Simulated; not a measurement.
AlBNH$_{2}$: single-point calculation

The run: single-point calculation of AlBNH$_{2}$, multiplicity 2, SMILES [BH]1[NH][Al]1. Method and program: UKS wB97M-V/def2-TZVPP.

The geometry is a minimum found at another level. The geometry comes from this level: PBE0-D4/def2-TZVP.

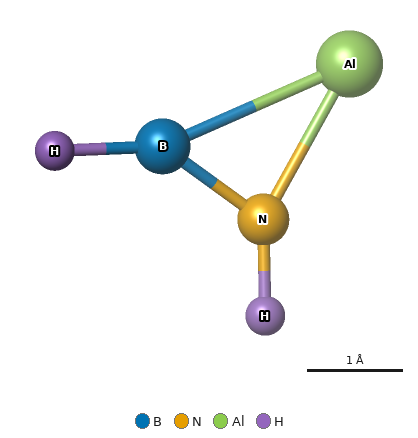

Fig. 1: The structure (ball-and-stick view, seen at a tilt). Sticks mark near contacts. Bond lengths as drawn: Al–B 2.23 Å, Al–N 1.89 Å, B–H 1.19 Å, B–N 1.36 Å and H–N 1.01 Å.

Summary:

- outcome: converged
- total energy: −8794.7451 eV
- ⟨S²⟩: 0.758
- SCF solution under orbital rotations: stable
- hardware: 2 threads of Arm Neoverse V1, 23 GiB of memory available, shared host
- wall time: 8.5 s (CPU time 16 s)
- peak memory: 0.35 GiB

The input:
```yaml
crystal:
  periodic: [false, false, false]
  atoms:
    - {symbol: B, position_ang: [-0.541212, -0.441557, -0.158228]}
    - {symbol: N, position_ang: [0.414745, 0.491309, 0.082299]}
    - {symbol: Al, position_ang: [1.357316, -0.916459, 0.912983]}
    - {symbol: H, position_ang: [-1.610092, -0.602361, -0.652115]}
    - {symbol: H, position_ang: [0.379232, 1.469058, -0.184939]}
basis:
  gaussian: {orbitals: def2-TZVPP}
magnetization: {spin_polarized: true, initial_magnetization: 1}
hamiltonian: {xc: {name: wB97M-V}}
```

Command:
```bash
dft run in.yaml --threads 2 --pin off --events-out ev --progress --plain --max-ram 4352MiB
```

Log:
```
Functional definition: wB97M-V
  name "wB97M-V"
  cite "Mardirossian & Head-Gordon, J. Chem. Phys. 144, 214110 (2016) doi:10.1063/1.4952647"
  cite "Becke, J. Chem. Phys. 107, 8554 (1997) doi:10.1063/1.475007"
  cite "Vydrov & Van Voorhis, J. Chem. Phys. 133, 244103 (2010) doi:10.1063/1.3521275"
  # Of w^i u^j: cxij and so on, Table III.
  parameter omega = 0.3/bohr
  parameter cx = 0.15
  parameter cx01 = 1.007
  parameter cx10 = 0.259
  parameter css00 = 0.443
  parameter css04 = -1.437
  parameter css10 = -4.535
  parameter css20 = -3.390
  parameter css43 = 4.278
  parameter cos00 = 1.000
  parameter cos10 = 1.358
  parameter cos20 = 2.924
  parameter cos21 = -8.812
  parameter cos60 = -1.390
  parameter cos61 = 9.142
  parameter b = 6.0
  parameter c = 0.01
  gx(w, u) = 1 - cx + cx01*u + cx10*w
  gss(w, u) = css00 + css04*u^4 + css10*w + css20*w^2 + css43*w^4*u^3
  gos(w, u) = cos00 + cos10*w + (cos20 + cos21*u)*w^2 + (cos60 + cos61*u)*w^6
  exchange = spin_sum(e_x_unif_sr(omega)*gx(b97_w, b97_u_x)) + cx*exact_x_sr(omega) + exact_x_lr(omega)
  correlation = spin_sum(e_c_pw_mod_same_spin*gss(b97_w, b97_u_same))
      + integral(e_c_pw_mod_opposite_spin*gos(b97_w_opposite, b97_u_opposite)) + vv10(b, c)
714 factors; their error is unknown
181 factors; integrals over basis functions are off by at most 1.8e-5 eV
mean field evaluation 1: about -8788.0075 eV, gradient 4.0e1 eV
mean field evaluation 2: about -8785.0810 eV, gradient 4.7e1 eV
mean field evaluation 4: about -8794.7185 eV, gradient 1.4e0 eV
mean field evaluation 8: about -8794.7401 eV, gradient 7.3e-2 eV
mean field evaluation 16: about -8794.7450 eV, gradient 3.3e-3 eV
mean field -8794.74502573 eV, -323.2009184031 hartree, gradient 4.5e-5 eV, S^2 0.757974; 0 other end points of the search recorded, 0 dependent functions left out
reference -8794.74506791 eV, -323.2009199534 hartree; 14, 13 occupied and 118, 119 virtual orbitals, 714 factors
Total energy: -8794.74506791 eV, -323.2009199534 hartree
```
